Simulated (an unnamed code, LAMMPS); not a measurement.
## How settings change the result for amorphous polythiophene (as short chains C30S7H20) at 400 K (114 atoms)

Aim: see how far forces, energy, pressure and gap of amorphous polythiophene (as short chains C30S7H20) at 400 K (114 atoms) move when the settings change, and what each change costs. A setting counts as converged where the r.m.s. difference of forces stays under 1 % of the r.m.s. force.

Program: the unnamed code. Level of theory: Kohn-Sham DFT, PBE+D4, PAW (set soft_2), plane waves. Results are calculated unless marked as measured.

### 1. Set-up

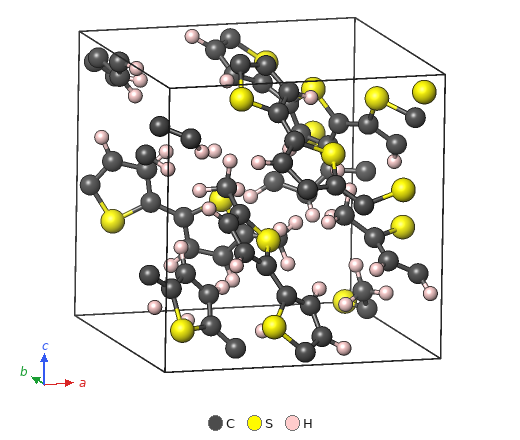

Start, viewed slightly off an axis; carbon dark grey, sulfur yellow, hydrogen pink. Bonds to atoms that aren't drawn are left out. Some periodic images of atoms are drawn too.

The cell holds 114 atoms: 60 C, 14 S and 40 H. Its edges and angles: a = 11.615 Å, b = 11.615 Å, c = 11.615 Å, α = 90.0°, β = 90.0°, γ = 90.0°. 2 polythiophene chains of 7 units with methyl end groups placed at random, at 1.28 g/cm³; overlaps pushed apart, then 20 ps at 800 K with MMFF94 bonds, angles, torsions, charges and radii (Halgren, J. Comput. Chem. 17, 490 (1996)) in harmonic and 12-6 forms. Snapshot after 30 ps at 400 K and fixed volume.

What the set-up can't give: The network of contacts between molecules at the start is that of the classical potential that made the cell, and needn't be the one that DFT or experiment would give. The density was typed from a rule of thumb and may lie off the real one at this temperature. Only the Γ point is sampled in the main run, in a cell whose shortest periodic width is 12 Å.

### 2. How the cell was made

A classical potential supplies the starting structure, since it reaches far longer times than DFT.

This step: classical MD, MMFF94 bonds, angles, torsions, charges and radii (Halgren, J. Comput. Chem. 17, 490 (1996)) in harmonic and 12-6 forms; charges of ions scaled by 0.8 (LAMMPS 22 Jul 2025 - Update 4).

in.lmp reads:

```
# amorphous polythiophene
units real
atom_style full
boundary p p p
bond_style harmonic
angle_style harmonic
dihedral_style opls
improper_style harmonic
special_bonds lj 0 0 0.5 coul 0 0 0.75
read_data data.lmp
neigh_modify delay 0 every 1 check yes one 4000
comm_modify cutoff 12.0
timestep 0.5
thermo_style custom step time temp pe press density
thermo_modify norm yes
# push overlapping molecules apart
pair_style soft 2.6
pair_coeff * * 0.0
variable a equal ramp(1,60)
fix ad all adapt 1 pair soft a * * v_a
velocity all create 800 828496 mom yes dist gaussian
fix lim all nve/limit 0.03
fix lan all langevin 800 800 50 828497 zero yes
thermo 1000
run 3000 post no
unfix ad
pair_style lj/cut/coul/long 9.0
pair_modify mix arithmetic tail yes
pair_coeff 1 1 0.0678 3.3680   # C
pair_coeff 2 2 0.0678 3.5860   # C
pair_coeff 3 3 0.2681 3.7370   # S
pair_coeff 4 4 0.0216 2.5400   # H
kspace_style pppm 1.0e-4
thermo 100
# [... 16 lines left out ...]
compute msd all msd com yes
thermo 7500
fix md all nvt temp 400 400 100
run 30000 post no
print "== T400: mean square displacement over the hold $(c_msd[4]:%.2f) A^2"
unfix md
uncompute msd
write_dump all custom T400.dump id type xs ys zs modify sort id
```

Started as:

```bash
lmp -in in.lmp -log none -nocite
```

Numbers of over 12 decimals in the logs are rounded to 6 here.

Output:

```text
LAMMPS (22 Jul 2025 - Update 4)
Reading data file ...
  orthogonal box = (0 0 0) to (11.61522 11.61522 11.61522)
  114 atoms
  orthogonal box = (0 0 0) to (11.61522 11.61522 11.61522)
  126 bonds
  206 angles
  272 dihedrals
  56 impropers
   Step          Time           Temp          PotEng         Press         Density
         0   0              800            1.3624259     -2591.6354      1.2819984
      1000   500            785.24718      3.2930611      5215.344       1.2819984
      2000   1000           637.19085      2.717517      -2347.7009      1.2819984
      3000   1500           680.95858      2.6947718     -1020.2517      1.2819984
WARNING: Bond/angle/dihedral extent > half of periodic box length
PPPM initialization ...
  G vector (1/distance) = 0.26483633
  grid = 5 5 5
  estimated relative force accuracy = 1.2133539e-05
[... 28 lines left out ...]
WARNING: Bond/angle/dihedral extent > half of periodic box length
   Step          Time           Temp          PotEng         Press         Density
[... 4 lines left out ...]
WARNING: Bond/angle/dihedral extent > half of periodic box length
WARNING: Bond/angle/dihedral extent > half of periodic box length
   Step          Time           Temp          PotEng         Press         Density
[... 2 lines left out ...]
     52500   51500          397.60298      1.176089       1888.3334      1.2819984
     60000   59000          405.76487      1.098026       18496.987      1.2819984
     67500   66500          395.47371      1.0043644      6672.6698      1.2819984
     72000   71000          377.58035      1.0619765      11733.731      1.2819984
WARNING: Bond/angle/dihedral extent > half of periodic box length
== T400: mean square displacement over the hold 0.95 A^2
```

The input also reads data.lmp (atoms, bonds and types; not printed here).

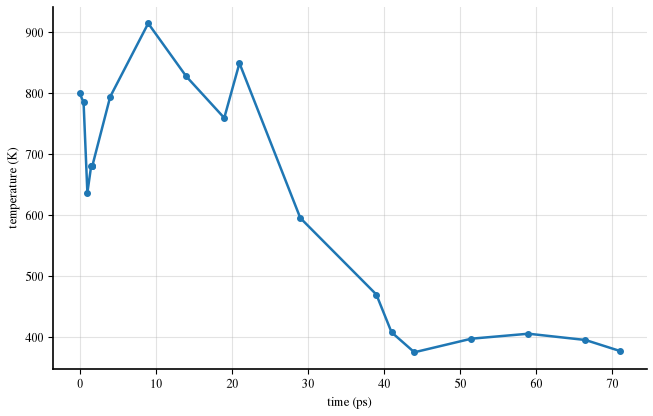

Temperature, plotted against time.

### 3. Plane-wave single point

The first run fixes the reference, at a cutoff of 420 eV.

input.yaml reads:

```yaml
crystal:
  lattice:
    - [11.61522, 0.0, 0.0]
    - [0.0, 11.61522, 0.0]
    - [0.0, 0.0, 11.61522]
  atoms:
    - { symbol: C, position: [0.74713, 0.31738, 0.45301] }
    - { symbol: C, position: [0.84709, 0.28479, 0.3764] }
    - { symbol: C, position: [0.86717, 0.18917, 0.3123] }
    - { symbol: C, position: [0.97511, 0.18652, 0.26298] }
    - { symbol: C, position: [0.0318, 0.28434, 0.28364] }
    - { symbol: S, position: [0.9755, 0.36405, 0.39128] }
    - { symbol: C, position: [0.1286, 0.33304, 0.22157] }
    - { symbol: C, position: [0.20764, 0.41986, 0.25331] }
    - { symbol: C, position: [0.29837, 0.43576, 0.17245] }
    - { symbol: C, position: [0.28522, 0.36583, 0.07657] }
    - { symbol: S, position: [0.15571, 0.28675, 0.08223] }
    - { symbol: C, position: [0.36871, 0.34301, 0.99813] }
    - { symbol: C, position: [0.47649, 0.38686, 0.97966] }
    - { symbol: C, position: [0.54055, 0.32565, 0.89589] }
    - { symbol: C, position: [0.47746, 0.24432, 0.84158] }
    - { symbol: S, position: [0.34423, 0.2471, 0.8951] }
    - { symbol: C, position: [0.5128, 0.16866, 0.75565] }
    - { symbol: C, position: [0.44314, 0.08534, 0.69881] }
    - { symbol: C, position: [0.51365, 0.02061, 0.61515] }
    - { symbol: C, position: [0.62748, 0.05597, 0.61687] }
    - { symbol: S, position: [0.65589, 0.175, 0.70072] }
    - { symbol: C, position: [0.71515, 0.00913, 0.55244] }
    - { symbol: C, position: [0.70316, 0.96242, 0.44488] }
    - { symbol: C, position: [0.80199, 0.89716, 0.41085] }
    - { symbol: C, position: [0.89077, 0.9101, 0.48716] }
    - { symbol: S, position: [0.85605, 0.00341, 0.59999] }
    - { symbol: C, position: [0.00186, 0.86001, 0.48715] }
    - { symbol: C, position: [0.06996, 0.82523, 0.57407] }
    - { symbol: C, position: [0.18508, 0.79446, 0.54681] }
    - { symbol: C, position: [0.20134, 0.79458, 0.42934] }
    - { symbol: S, position: [0.07499, 0.82721, 0.36257] }
    - { symbol: C, position: [0.30943, 0.7564, 0.37914] }
    - { symbol: C, position: [0.33304, 0.76314, 0.26661] }
    - { symbol: C, position: [0.44397, 0.72649, 0.24262] }
    - { symbol: C, position: [0.49832, 0.66176, 0.3285] }
    - { symbol: S, position: [0.42218, 0.68778, 0.44948] }
    - { symbol: C, position: [0.59449, 0.5867, 0.32607] }
    - { symbol: H, position: [0.73059, 0.40606, 0.43171] }
    - { symbol: H, position: [0.67302, 0.2664, 0.44258] }
    - { symbol: H, position: [0.7656, 0.32096, 0.54036] }
    - { symbol: H, position: [0.80473, 0.12689, 0.29781] }
    - { symbol: H, position: [0.99809, 0.11786, 0.20529] }
    - { symbol: H, position: [0.20275, 0.45803, 0.33847] }
    - { symbol: H, position: [0.3663, 0.49274, 0.1828] }
    - { symbol: H, position: [0.50581, 0.46618, 0.02807] }
    - { symbol: H, position: [0.6283, 0.34793, 0.86736] }
    - { symbol: H, position: [0.35156, 0.0749, 0.70631] }
    - { symbol: H, position: [0.48061, 0.94861, 0.56586] }
    - { symbol: H, position: [0.61939, 0.96483, 0.39549] }
    - { symbol: H, position: [0.80552, 0.84164, 0.34554] }
    - { symbol: H, position: [0.02975, 0.82608, 0.66045] }
    - { symbol: H, position: [0.24791, 0.77502, 0.60937] }
    - { symbol: H, position: [0.2844, 0.81136, 0.19987] }
    - { symbol: H, position: [0.48002, 0.72572, 0.15614] }
    - { symbol: H, position: [0.62434, 0.55801, 0.24006] }
    - { symbol: H, position: [0.67361, 0.62718, 0.36871] }
    - { symbol: H, position: [0.57885, 0.51182, 0.3722] }
    - { symbol: C, position: [0.3406, 0.38526, 0.55669] }
    - { symbol: C, position: [0.35596, 0.28094, 0.48253] }
    - { symbol: C, position: [0.28484, 0.18884, 0.47284] }
    - { symbol: C, position: [0.31873, 0.1125, 0.38317] }
    - { symbol: C, position: [0.41286, 0.15304, 0.3248] }
    - { symbol: S, position: [0.46077, 0.28013, 0.38592] }
    - { symbol: C, position: [0.47352, 0.10875, 0.22409] }
    - { symbol: C, position: [0.57278, 0.14805, 0.17827] }
    - { symbol: C, position: [0.59714, 0.08872, 0.07916] }
    - { symbol: C, position: [0.51134, 0.00835, 0.04437] }
    - { symbol: S, position: [0.39972, 0.01678, 0.13671] }
    - { symbol: C, position: [0.5205, 0.91586, 0.9661] }
    - { symbol: C, position: [0.43891, 0.82952, 0.94805] }
    - { symbol: C, position: [0.47818, 0.74036, 0.87584] }
    - { symbol: C, position: [0.58964, 0.7641, 0.83712] }
    - { symbol: S, position: [0.64541, 0.89577, 0.87959] }
    - { symbol: C, position: [0.66201, 0.68988, 0.77547] }
    - { symbol: C, position: [0.70602, 0.68874, 0.66686] }
    - { symbol: C, position: [0.77638, 0.59621, 0.64117] }
    - { symbol: C, position: [0.79121, 0.5288, 0.73201] }
    - { symbol: S, position: [0.71036, 0.56936, 0.84856] }
    [... 30 atom lines left out ...]
    - { symbol: H, position: [0.20261, 0.93576, 0.83106] }
    - { symbol: H, position: [0.11586, 0.72566, 0.82254] }
    - { symbol: H, position: [0.0587, 0.54445, 0.95794] }
    - { symbol: H, position: [0.88249, 0.58952, 0.21611] }
    - { symbol: H, position: [0.96166, 0.49234, 0.13394] }
    - { symbol: H, position: [0.82525, 0.52288, 0.09439] }
kpoints:
  mp_grid: { grid: [1, 1, 1] }
hamiltonian:
  xc: pbe
  dispersion: d4
scf:
  occupations: { method: fermi_dirac, width: 0.05 }
output:
  forces: true
  stress: true
  populations: intrinsic
  dos:
    method: { smearing: { sigma: 0.15 } }
    de: 0.1
    projected: { site_lists: { C: [C], H: [H], S: [S] } }
  eigenvalues: true
  write_density: true
  write_potential: true
  volumetric_format: npy
  elf: true
```

Started as:

```bash
dft run input.yaml --threads 4 --pin off --max-ram 8192MiB --backend cpu --events-out ev --progress --plain --runs-dir out
```

Output:

```text
Engine: dft, aarch64-unknown-linux-gnu
Pseudopotentials: kind: paw
Pseudopotential: C, paw, valence charge 4, recommended cutoff 420 eV (normal), C.paw
Pseudopotential: S, paw, valence charge 6, recommended cutoff 420 eV (normal), S.paw
Pseudopotential: H, paw, valence charge 1, recommended cutoff 420 eV (normal), H.paw
[... 5 lines on functional and potentials left out ...]
Crystal: 114 atoms, lattice volume = 1567.048 Å³
Basis set: ecut = 420 eV, 30647 PW (Γ), exchange–correlation on 160×160×160 points (8 copies of the dense FFT grid, shifted against one another)
Bands: 296, of which v1, the nominal top of the filled ones, is band 182 counted from 1 (181 counted from 0)
Symmetry: 1 space group operations
Space group: P1 (ITA 1), of the structure as read, at distance tolerance 1.2e-4 Å
k-points: 1
[... 7 lines on functional and potentials left out ...]
Initial density: superposition of atomic densities (neutral atoms: chi_scale 0, normalization atom), corrected by the library's trained network
Initial wavefunctions: pseudopotential atomic-orbital guess
Functional: x = pbe(κ = 0.804, μ = 0.219515), c = pbe(β = 0.066725)
SCF iter   1: F=—  HF=-28317.344203 eV  |F-HF|=—  |Δ(HF+E_count)|=         —  Δρ=6.99e-3  dr2=1.54e0  ethr=1.77e-3  ⟨swp⟩=6.0  Hψ=1386  notcnv=0  defer=55
preconditioner: auto → Resta (q_TF=auto, 2.139 Å⁻¹)  ε∞=2.7  [insulator: Δε(μ)=1.489 eV  Ē_g=13.808 eV  σ=0.050 eV  W_gap=1.00  n_scr=250 (ndim 8)  ℏωp=17.9 eV  f_vac=0.220  D(μ)=0.00/eV (n_scr^D=0)  ε∞_Penn≈2.7]
SCF iter   2: F=—  HF=-28316.960910 eV  |F-HF|=—  |Δ(HF+E_count)|=   3.83e-1  Δρ=3.09e-3  dr2=1.32e-1  ethr=4.22e-4  ⟨swp⟩=2.0  Hψ=394  notcnv=0  defer=103
SCF iter   3: F=—  HF=-28316.959060 eV  |F-HF|=—  |Δ(HF+E_count)|=   1.85e-3  Δρ=1.31e-3  dr2=3.00e-2  ethr=3.62e-5  ⟨swp⟩=2.0  Hψ=330  notcnv=0  defer=103
SCF iter   4: F=—  HF=-28316.965045 eV  |F-HF|=—  |Δ(HF+E_count)|=   5.99e-3  Δρ=5.10e-4  dr2=7.02e-3  ethr=8.24e-6  ⟨swp⟩=2.0  Hψ=333  notcnv=0  defer=103
SCF iter   5: F=—  HF=-28316.965008 eV  |F-HF|=—  |Δ(HF+E_count)|=   3.75e-5  Δρ=1.72e-4  dr2=6.80e-4  ethr=1.93e-6  ⟨swp⟩=2.0  Hψ=360  notcnv=0  defer=103
SCF iter   6: F=—  HF=-28316.965254 eV  |F-HF|=—  |Δ(HF+E_count)|=   2.46e-4  Δρ=7.01e-5  dr2=1.17e-4  ethr=1.87e-7  ⟨swp⟩=2.0  Hψ=326  notcnv=0  defer=103
SCF iter   7: F=—  HF=-28316.965231 eV  |F-HF|=—  |Δ(HF+E_count)|=   2.30e-5  Δρ=2.97e-5  dr2=2.07e-5  ethr=3.20e-8  ⟨swp⟩=2.0  Hψ=363  notcnv=0  defer=103
SCF iter   8: F=—  HF=-28316.965669 eV  |F-HF|=—  |Δ(HF+E_count)|=   4.38e-4  Δρ=8.34e-6  dr2=1.52e-6  ethr=5.69e-9  ⟨swp⟩=2.0  Hψ=433  notcnv=0  defer=103
SCF iter   9: F=—  HF=-28316.965669 eV  |F-HF|=—  |Δ(HF+E_count)|=   2.76e-7  Δρ=3.40e-6  dr2=2.64e-7  ethr=4.17e-10  ⟨swp⟩=2.0  Hψ=360  notcnv=0  defer=103
SCF iter  10: F=-28316.965669 eV  HF=-28316.965669 eV  |F-HF|=1.70e-8  |Δ(HF+E_count)|=   3.75e-8  Δρ=1.21e-6  dr2=3.82e-8  ethr=2.75e-11  ⟨swp⟩=21.0  Hψ=2662  notcnv=0
SCF 1 converged in 10 iterations: F = -28316.965669 eV  dr2 = 3.82e-8
  greatest PAW one-centre occupation: 0.867 electrons in one spin orbital (limit 2), on the S atom at site 15 (counted from 0), in its partial waves of l = 0
WARN: The input density's exchange-correlation potential varies sharply where the density is thin. Do not read a vacuum level from v_tot or v_xc, or from such a field of the output density. On a cell that repeats whose density bears no net charge and no dipole along the vacuum's axis use v_es (v_loc + v_h of the components); [...]
SCF converged after 10 iterations
Free energy (F): -28316.965669 eV
Harris-Foulkes:  -28316.965669 eV  (|F-HF|=1.70e-8)
Internal energy: -28316.965667 eV  (E = F + TS)
E sigma→0 (E₀):  -28316.965668 eV
Entropy (-TS):   -0.000003 eV (-0.000 meV/atom)
Fermi energy:    2.496946 eV
--- Per-component energies (eV) ---
  E_band       = -2317.138631
  E_kinetic    = 7541.280949
  E_local      = -23253.976885  (includes V_loc(G=0)·N_el)
  E_nonlocal   = 2121.682377
  E_hartree    = 8519.341532
  E_xc         = -4601.591569
  E_vxc        = -5253.728432  (∫ρ·V_xc dr)
  E_paw        = -14392.395901  (= ΣΔE_a)
  E_vpaw       = -511.018762  (= ΣTr[D̂ρ^β])
  E_aug_tail   = -0.055252  (compensation charges beyond the density's cutoff)
  E_ewald      = -4241.237779
  E_disp       = -10.013138  (pairwise vdW)
  E_smearing   = -0.000003  (= −TS)
  E_closure    = -0.000000  (closes the sum)
  Σ components = -28316.965669   (vs F -28316.965669, Δ=0.00e0)
--- Forces (eV/Å), atoms counted from 1 ---
  atom   1  C      1.46906962     0.61816222    -2.18442065
  atom   2  C     -0.38012438     0.27010778     2.43390734
  atom   3  C     -0.47117691     0.70243919     0.61486674
  atom   4  C     -0.59856334    -1.35727535    -1.30122818
  atom   5  C      3.65610276     1.67033474    -0.73171766
  atom   6  S     -1.56439017     0.61786016    -0.07575269
  atom   7  C      0.55655372     0.48024454     0.25283949
  atom   8  C     -0.17101017    -0.92262062    -0.32703065
  atom   9  C     -2.74237363    -1.26843729     0.40746032
  atom  10  C     -1.91711086     0.65776309     2.16419819
  atom  11  S      0.67254154    -0.06961085     0.20053201
  atom  12  C      1.30939224     0.31199009    -1.83338131
  atom  13  C      2.01401533     1.78219306     0.93691829
  atom  14  C      1.22323300     2.19738405     0.75308627
[...]
atom 113  H      0.11452731     0.29979180     0.07950341
  atom 114  H     -0.77536079    -0.05423632    -0.15763574
  max |Σ_I F_I| component: 1.01e-4 eV/Å
--- Stress (GPa, compression-positive) ---
        3.746141      -0.754369      -2.147028
       -0.754369       3.020195       1.280023
       -2.147028       1.280023       4.401645
  P = ⅓ Tr σ = 3.7227 GPa (37.227 kbar)
--- Band table (eV) ---
  k-point 0: bands = ["-17.0271", "-16.8977", "-16.8711", "-16.7960", [... 280 levels ...], "9.8986", "9.9382", "9.9892", "10.0581", "10.0831", "10.1654", "10.2170", "10.2440", "10.3291", "10.3912", "10.4130", "10.4662"]
--- intrinsic populations: 114 sites ---
  site symbol       q [e]
     0      C      4.5585
     1      C      4.1245
     2      C      4.2215
[...]
113      H      0.8111
  spilling = -0.000000 (of n_electrons = 364.000000)
```

Elapsed: 36 s, on 4 threads of Arm Neoverse N1, shared host; peak memory 1.6 GiB; 2.2 min of CPU time.

The column dr2 measures how far the density is from self-consistency, as an energy; F and HF (Harris–Foulkes) agree once it is small.

The program notes that the exchange-correlation potential is rough where the density is thin.

The run gave:

| Item | Value |
| --- | --- |
| free energy | -28316.9657 eV |
| free energy per atom | -248.3944 eV/atom |
| SCF cycles | 10 |
| pressure | 3.723 GPa |
| r.m.s. force component | 1.157 eV/Å |
| longest force | 4.238 eV/Å |
| Fermi energy | 2.497 eV |
| gap (highest filled to lowest empty level) | 1.397 eV |

The r.m.s. force component of 1.2 eV/Å and the pressure of 3.7 GPa set the scale for the differences below.

(Continued in part 2 of 3.)

[Logs are printed without paths, hosts, clocks, repeated set-up lines and the standing remarks that a program may print on its own settings, such as how far it seeks lower states.]

[Hosts, paths, dates, database ids (printed as entryN), source tags and the programs' standing remarks are cut or masked in the printed files.]

[The MMFF94 radii named for the starting cell were scaled by 0.96; in molecules described by MMFF94, hydrogen bound to N, O or S took a small fixed 12-6 site in their place.]
